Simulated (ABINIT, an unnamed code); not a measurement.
# MgS (F-43m): Bethe-Salpeter spectra with ABINIT, part 3 of 3

Aim: the absorption spectrum of MgS (F-43m) with electron-hole interaction, and what each part of the kernel does.

ABINIT 10.8.3.22 (patched build) and the unnamed code; LDA and many-body steps on it, plane waves. Known limits of the many-body steps: not at the basis limit; coarse k mesh; bindings not settled in the k mesh.

So far. Step 9 (Dielectric constant by perturbation theory): The field response gives a mean ε∞ of 4.19, which the model screening below takes as its input. Step 11 (Empty states on the mesh, 4×4×4 mesh, 22 bands): On this mesh the gap is 3.417 eV.

**12. Shifted k mesh (4×4×4)**

This step: Bethe-Salpeter equation on LDA with a scissors shift, plane waves, norm-conserving pseudopotentials.

The input, run.abi:

```
acell 3*1.0 Angstrom
rprim 
  -0.000000000000 2.833120046800 2.833120046800
  2.833120046800 -0.000000000000 2.833120046800
  2.833120046800 2.833120046800 -0.000000000000
ntypat 2
znucl 12 16
natom 2
typat 1 2
xred 
  0.000000000000 0.000000000000 0.000000000000
  0.750000000000 0.750000000000 0.750000000000
pp_dirpath "pseudos"
pseudos "Mg.upf, S.upf"
ecut 38
ngkpt 4 4 4
nshiftk 1
shiftk 0.11 0.21 0.31
kptopt 3
chksymbreak 0
istwfk *1
occopt 1
irdwfk 1
optdriver 99
bs_calctype 1
mbpt_sciss 1.737 eV
bs_loband 6
nband 12
bs_exchange_term 1
bs_coulomb_term 21
bs_coupling 0
bs_algorithm 2
bs_freq_mesh 0 11 0.1 eV
zcut 0.15 eV
ecuteps 3
ecutwfn 19
inclvkb 2
mdf_epsinf 4.19
irdden 1
bs_haydock_niter 300
bs_haydock_tol -0.02 0
indata_prefix "in"
outdata_prefix "out"
tmpdata_prefix "tmp"
```

The run is started by

```
$ abinit run.abi > log
```

Numbers of over 12 decimals in the logs are rounded to 6 here.

The program printed:

```text
.Version 10.8.3.22 of ABINIT. v10.8.2 released Aug 2026.

 Symmetries : space group F-4 3 m (#216); Bravais cF (face-center cubic)
[... echo of the input left out ...]
== DATASET  1 ==================================================================
-   mpi_nproc: 1, omp_nthreads: -1 (-1 if OMP is not activated)

--- !DatasetInfo
iteration_state: {dtset: 1, }
dimensions: {natom: 2, nkpt: 64, mband: 12, nsppol: 1, nspinor: 1, nspden: 1, mpw: 1243, }
cutoff_energies: {ecut:  19.0, pawecutdg:  -1.0, }
[...]
0.1000   4.6254   0.0031   3.8322   0.0014   4.2812   0.0023
   0.2000   4.6285   0.0063   3.8336   0.0027   4.2835   0.0046
[...]
0.8000   4.6925   0.0263   3.8613   0.0112   4.3305   0.0192
   0.9000   4.7112   0.0300   3.8693   0.0127   4.3441   0.0218

== END DATASET(S) ==============================================================
================================================================================

 -outvars: echo values of variables after computation  --------
           etotal      0.0000000000E+00
            nband          12
             nkpt          64
          spgroup         216
 [... the other variables as echoed above ...]

 Calculation completed.
```

This step gave:

```yaml
direct_gap_of_the_transition_levels: 5.154 eV
transitions_in_the_window: 768
coulomb_term_of_one_mesh_cell: 0.6842 eV
```

The ε₂ has structure finer than the step of the table below, so its rows give means over 1 eV, whole bins alone (the curve runs from 0 to 10.9 eV). Peaks (eV: height): BSE 4.5: 4.45, 5.9: 12.5, 9.0: 5.36; no electron-hole interaction 5.2: 2.20, 7.2: 9.73, 9.5: 7.70; Kohn-Sham, no shift 3.4: 2.09, 5.5: 9.77, 7.7: 7.70.

Mean over the three Cartesian directions of q; broadening 0.15 eV; transition window only. Limits: finite bands, cutoff and mesh; coarse k mesh; exciton not shown settled in the k mesh. The ε₂ by photon energy; means over each step:

| photon energy (eV) | BSE | no electron-hole interaction | Kohn-Sham, no shift |
| --- | --- | --- | --- |
| 1 | 0.0247 | 0.0143 | 0.0343 |
| 2 | 0.0605 | 0.0323 | 0.0941 |
| 3 | 0.143 | 0.0619 | 0.707 |
| 4 | 1.14 | 0.137 | 1.13 |
| 5 | 2.59 | 1.06 | 6.43 |
| 6 | 9.71 | 1.66 | 7.79 |
| 7 | 5.10 | 7.85 | 6.19 |
| 8 | 4.24 | 7.12 | 6.71 |
| 9 | 4.75 | 6.49 | 3.69 |
| 10 | 3.49 | 5.84 | 2.28 |

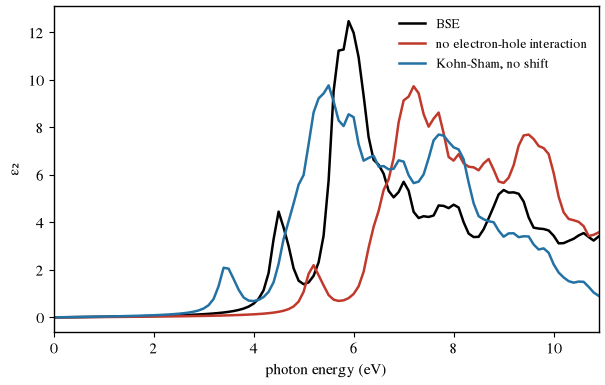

ε₂ against photon energy.

**13. Empty states on the mesh, 6×6×6 mesh, 22 bands**

This step: DFT, LDA, plane waves, norm-conserving pseudopotentials.

The input, run.abi:

```
acell 3*1.0 Angstrom
rprim 
  -0.000000000000 2.833120046800 2.833120046800
  2.833120046800 -0.000000000000 2.833120046800
  2.833120046800 2.833120046800 -0.000000000000
ntypat 2
znucl 12 16
natom 2
typat 1 2
xred 
  0.000000000000 0.000000000000 0.000000000000
  0.750000000000 0.750000000000 0.750000000000
pp_dirpath "pseudos"
pseudos "Mg.upf, S.upf"
ecut 38
ngkpt 6 6 6
nshiftk 1
shiftk 0.11 0.21 0.31
kptopt 3
chksymbreak 0
iscf -2
irdden 1
istwfk *1
nband 22
nbdbuf 4
tolwfr 1e-09
nstep 60
prtvol 0
indata_prefix "in"
outdata_prefix "out"
tmpdata_prefix "tmp"
```

The run is started by

```
$ abinit run.abi > log
```

The program printed:

```text
.Version 10.8.3.22 of ABINIT. v10.8.2 released Aug 2026.

 Symmetries : space group F-4 3 m (#216); Bravais cF (face-center cubic)
[... echo of the input left out ...]
== DATASET  1 ==================================================================
-   mpi_nproc: 1, omp_nthreads: -1 (-1 if OMP is not activated)

--- !DatasetInfo
iteration_state: {dtset: 1, }
dimensions: {natom: 2, nkpt: 216, mband: 22, nsppol: 1, nspinor: 1, nspden: 1, mpw: 3467, }
cutoff_energies: {ecut:  38.0, pawecutdg:  -1.0, }
[...]
-2.63992   -1.44285   -1.44285   -1.44285   -0.36505    0.04428    0.04724    0.04770
   0.16830    0.33047    0.33332    0.33377    0.43493    0.44077    0.53944    0.55119
   0.55232    0.55769    0.68245    0.91117    0.91399    0.92534
 prteigrs : prtvol=0 or 1, do not print more k-points.

== END DATASET(S) ==============================================================
================================================================================

 -outvars: echo values of variables after computation  --------
            nband          22
             nkpt         216
          spgroup         216
 [... the other variables as echoed above ...]

 Calculation completed.
```

This step gave:

* gap: 3.282 eV
* k of the valence top: 0.0183, 0.035, 0.0517
* k of the conduction bottom: 0.0183, 0.035, 0.0517
* least direct gap: 3.282 eV
* k points computed: 216
* lowest point of the top converged band, above the valence top: 13.88 eV

On this mesh the gap is 3.282 eV.

**14. Denser, shifted k mesh (6×6×6)**

This step: Bethe-Salpeter equation on LDA with a scissors shift, plane waves, norm-conserving pseudopotentials.

run.abi: that of step 13 with these lines changed.

```diff
@@ -20,10 +20,23 @@
 chksymbreak 0
-iscf -2
+istwfk *1
+occopt 1
+irdwfk 1
+optdriver 99
+bs_calctype 1
+mbpt_sciss 1.737 eV
+bs_loband 6
+nband 12
+bs_exchange_term 1
+bs_coulomb_term 21
+bs_coupling 0
+bs_algorithm 2
+bs_freq_mesh 0 11 0.1 eV
+zcut 0.15 eV
+ecuteps 3
+ecutwfn 19
+inclvkb 2
+mdf_epsinf 4.19
 irdden 1
-istwfk *1
-nband 22
-nbdbuf 4
-tolwfr 1e-09
-nstep 60
-prtvol 0
+bs_haydock_niter 300
+bs_haydock_tol -0.02 0
 indata_prefix "in"
```

The run is started by

```
$ abinit run.abi > log
```

The program printed:

```text
.Version 10.8.3.22 of ABINIT. v10.8.2 released Aug 2026.

 Symmetries : space group F-4 3 m (#216); Bravais cF (face-center cubic)
[... echo of the input left out ...]
== DATASET  1 ==================================================================
-   mpi_nproc: 1, omp_nthreads: -1 (-1 if OMP is not activated)

--- !DatasetInfo
iteration_state: {dtset: 1, }
dimensions: {natom: 2, nkpt: 216, mband: 12, nsppol: 1, nspinor: 1, nspden: 1, mpw: 1243, }
cutoff_energies: {ecut:  19.0, pawecutdg:  -1.0, }
[...]
0.1000   4.4542   0.0028   3.7136   0.0013   4.1241   0.0021
   0.2000   4.4569   0.0056   3.7149   0.0025   4.1262   0.0041
[...]
0.8000   4.5141   0.0234   3.7404   0.0103   4.1682   0.0171
   0.9000   4.5307   0.0267   3.7477   0.0117   4.1803   0.0194

== END DATASET(S) ==============================================================
================================================================================

 -outvars: echo values of variables after computation  --------
           etotal      0.0000000000E+00
            nband          12
             nkpt         216
          spgroup         216
 [... the other variables as echoed above ...]

 Calculation completed.
```

This step gave:

```
direct gap of the transition levels : 5.018 eV
transitions in the window           : 2592
Coulomb term of one mesh cell       : 0.4561 eV
```

**15. Screening cutoff above the file's**

run.abi: that of step 14 with these lines changed.

```diff
@@ -15,6 +15,6 @@
 ecut 38
-ngkpt 6 6 6
+ngkpt 4 4 4
 nshiftk 1
-shiftk 0.11 0.21 0.31
-kptopt 3
+shiftk 0 0 0
+kptopt 1
 chksymbreak 0
@@ -27,16 +27,13 @@
 bs_loband 6
-nband 12
+nband 10
 bs_exchange_term 1
-bs_coulomb_term 21
+bs_coulomb_term 11
 bs_coupling 0
-bs_algorithm 2
-bs_freq_mesh 0 11 0.1 eV
+bs_algorithm 1
+bs_freq_mesh 0 8 0.05 eV
 zcut 0.15 eV
-ecuteps 3
+ecuteps 10.8
 ecutwfn 19
 inclvkb 2
-mdf_epsinf 4.19
-irdden 1
-bs_haydock_niter 300
-bs_haydock_tol -0.02 0
+irdscr 1
 indata_prefix "in"
```

The run is started by

```
$ abinit run.abi > log
```

The program printed:

```text
.Version 10.8.3.22 of ABINIT. v10.8.2 released Aug 2026.

 Symmetries : space group F-4 3 m (#216); Bravais cF (face-center cubic)
[... echo of the input left out ...]
== DATASET  1 ==================================================================
-   mpi_nproc: 1, omp_nthreads: -1 (-1 if OMP is not activated)

--- !DatasetInfo
iteration_state: {dtset: 1, }
dimensions: {natom: 2, nkpt: 8, mband: 10, nsppol: 1, nspinor: 1, nspden: 1, mpw: 1243, }
cutoff_energies: {ecut:  19.0, pawecutdg:  -1.0, }
electrons: {nelect:   1.60000000E+01, charge:   0.00000000E+00, occopt:   1.00000000E+00, tsmear:   1.00000000E-02, }

 Exciton: Calculation of dielectric properties by solving the Bethe-Salpeter equation
 in frequency domain and reciprocal space on a transitions basis set.
 Based on a program developed by L. Reining, V. Olevano, F. Sottile,
 S. Albrecht, and G. Onida. Incorporated in ABINIT by M. Giantomassi.

.Using double precision arithmetic ; gwpc =  8

[... cell and pseudopotentials left out ...]
--------------------------------------------------------------------------------

 ==== K-mesh for the wavefunctions ====
 Number of points in the irreducible wedge :     8
[... list of points left out ...]
 Together with 24 symmetry operations and time-reversal symmetry
 yields    64 points in the full Brillouin Zone.

 ==== Q-mesh for the screening function ====
 Number of points in the irreducible wedge :     8
[... list of points left out ...]
 Together with 24 symmetry operations and time-reversal symmetry
 yields    64 points in the full Brillouin Zone.

 vcoul_init : cutoff-mode = AUXILIARY_FUNCTION
 q-points for optical limit:   1
     1)      0.000010    0.000020    0.000030
 setmesh: FFT mesh size selected  =    24x   24x   24
[...]
q = (  0.852087  0.852087  0.000000) [r.l.u.]
 Number of electrons calculated from density =   15.9570; Expected =   16.0000
 average of density, n =  0.051991
 r_s =    1.6621
 omega_plasma =   21.9948 [eV]

. Writing resonant excitonic Hamiltonian on file out_BSR; file size=   0.00 [Gb].
 Direct diagonalization of the resonant excitonic Hamiltonian, Matrix size= 384
. Using LAPACK sequential version.
 Excitonic eigenvalues in eV up to n=   32
   4.24585   4.24747   4.24856   5.71358   5.73051   5.73578   5.77784   5.81296
   5.81521   5.84125   5.84433   5.86562   5.96813   5.97410   5.97511   5.98691
   5.98758   5.98847   5.99210   5.99240   5.99745   5.99848   6.03248   6.03334
   6.03424   6.28627   6.28844   6.29998   6.30207   6.30353   6.30395   6.30692

 First excitonic eigenvalue=    4.25 [eV]
 Last  excitonic eigenvalue=   11.77 [eV]

 GW  direct gap       4.90  0.00 [eV]
 EXC direct gap       4.25  0.00 [eV]
 EXC binding energy   0.66  0.00 [eV]

 Excitonic eigenvalues up to the GW energy gap [eV]
  1 (  4.25  0.00)
  2 (  4.25  0.00)
  3 (  4.25  0.00)

 Macroscopic dielectric function:
 omega [eV] <KS_RPA_nlf>  <GW_RPA_nlf>  <BSE>
   0.0000   4.2504   0.0000   3.4737   0.0000   3.8852   0.0000
   0.0500   4.2507   0.0018   3.4738   0.0007   3.8854   0.0012
   0.1000   4.2516   0.0036   3.4741   0.0014   3.8860   0.0024
[...]
0.4000   4.2694   0.0144   3.4813   0.0057   3.8981   0.0097
   0.4500   4.2745   0.0163   3.4833   0.0065   3.9015   0.0110

 Writing KS-RPA macroscopic dielectric function without local fields to file: out_RPA_NLF_MDF
 Writing GW-RPA macroscopic dielectric function without local fields to file: out_GW_NLF_MDF
 Writing EXC Macroscopic dielectric function to file: out_EXC_MDF

== END DATASET(S) ==============================================================
================================================================================

 -outvars: echo values of variables after computation  --------
           etotal      0.0000000000E+00
            nband          10
             nkpt           8
          spgroup         216
 [... the other variables as echoed above ...]

 Calculation completed.
```

The run ended normally, though the input holds a fault or crude settings.

The fault put into this input: screening cutoff above the file's.

**16. The runs together**

```csv
run,mesh,transitions,broadening (eV),direct gap (eV),lowest state (eV),binding (eV),mesh cell's term (eV),tallest peak (eV),height
excitons,4×4×4,768,0.15,4.902,4.243,0.659,0.657,5.70,21.4
triplet (no exchange term),4×4×4,384,0.15,4.902,4.217,0.685,0.657,-,-
beyond Tamm-Dancoff,4×4×4,384,0.15,4.902,4.250,0.652,0.657,5.75,19.7
RPA with local fields (no direct term),4×4×4,768,0.15,4.902,-,-,-,7.50,12.5
model screening,4×4×4,768,0.15,4.902,-,-,0.684,5.80,19.1
shifted k mesh (4×4×4),4×4×4,768,0.15,5.154,-,-,0.684,5.90,12.5
"denser, shifted k mesh (6×6×6)",6×6×6,2592,0.15,5.018,-,-,0.456,6.30,11.6
```

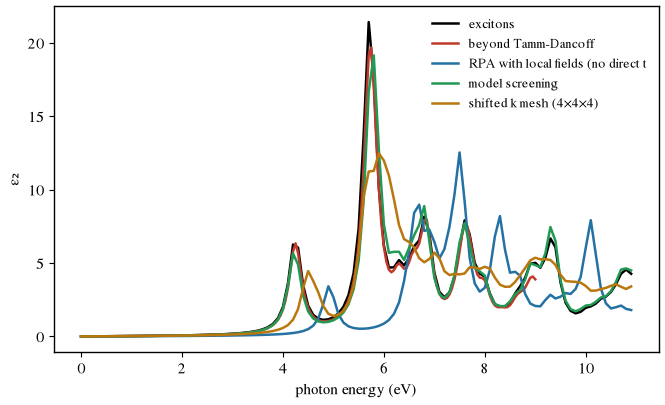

The spectra of the runs.

**17. What came out**

```json
{"excitons": "lowest state 4.243 eV (not settled in the k mesh)", "triplet (no exchange term)": "lowest state 4.217 eV (not settled in the k mesh)", "beyond Tamm-Dancoff": "lowest state 4.250 eV (not settled in the k mesh)", "RPA with local fields (no direct term)": "tallest peak 7.5 eV", "model screening": "tallest peak 5.8 eV", "shifted k mesh (4×4×4)": "tallest peak 5.9 eV", "denser, shifted k mesh (6×6×6)": "tallest peak 6.3 eV"}
```

On the 4×4×4 mesh the lowest exciton lies at 4.243 eV, 0.659 eV below the direct gap; one cell of the mesh carries a screened Coulomb term of 0.66 eV, so this binding is not shown settled. Triplet (no exchange term), against «excitons (4×4×4)»: the lowest state moves by −0.026 eV (keys changed: nband, bs_exchange_term and bs_freq_mesh). Triplets are dark. Beyond Tamm-Dancoff, against «excitons (4×4×4)»: the lowest state moves by +0.007 eV (keys changed: nband, bs_coupling and bs_freq_mesh). RPA with local fields (no direct term), against «excitons (4×4×4)»: the tallest peak goes from 5.70 eV to 7.50 eV (keys changed: bs_coulomb_term, bs_algorithm, bs_haydock_niter and bs_haydock_tol). Model screening, against «excitons (4×4×4)»: the tallest peak goes from 5.70 eV to 5.80 eV (keys changed: bs_coulomb_term, bs_algorithm, irdscr, mdf_epsinf, irdden, bs_haydock_niter and bs_haydock_tol). Shifted k mesh (4×4×4), against «model screening (4×4×4)»: the tallest peak goes from 5.80 eV to 5.90 eV (keys changed: shiftk, kptopt and ecuteps). Denser, shifted k mesh (6×6×6), against «shifted k mesh (4×4×4)»: the tallest peak goes from 5.90 eV to 6.30 eV (keys changed: ngkpt). For «beyond Tamm-Dancoff» the program prints the energy to 0.01 eV alone, so further digits and smaller shifts mean nothing. A rigid shift treats all transitions alike. In the G0W0 table the openings from the upper filled bands to the empty bands at the same k run from +1.74 to +2.31 eV (median +2.31), where the shift is +1.74 eV, so peaks stand off by such differences. Lines within a few meV of each other can be one level split by numerical noise, or distinct levels. Screening is static and electronic alone, and only transitions inside the band window count. The 4×4×4 mesh is coarse for this cell, which bears on the long-range parts of exchange and screening.

[Paths, hosts, dates, memory and timing lines, banners, echoed tables and standing remarks are left out of the program output.]

[Logs are printed without paths, hosts, clocks, repeated set-up lines and the standing remarks that a program may print on its own settings, such as how far it seeks lower states.]

[Runs of the session that timed out or met a known fault of the program may be left out.]

[Hosts, paths, dates, database ids (printed as entryN), source tags and the programs' standing remarks are cut or masked in the printed files.]

[G0W0 gaps are taken among the corrected bands and points alone; a level outside them can change the order at an edge.]

[Where the unnamed code stands beside ABINIT at settings called matched, ABINIT's density can come from a denser mesh and the files from another edition; pairs whose starting gaps differed by over 0.03 eV were left out, so agreement reads better than it is.]
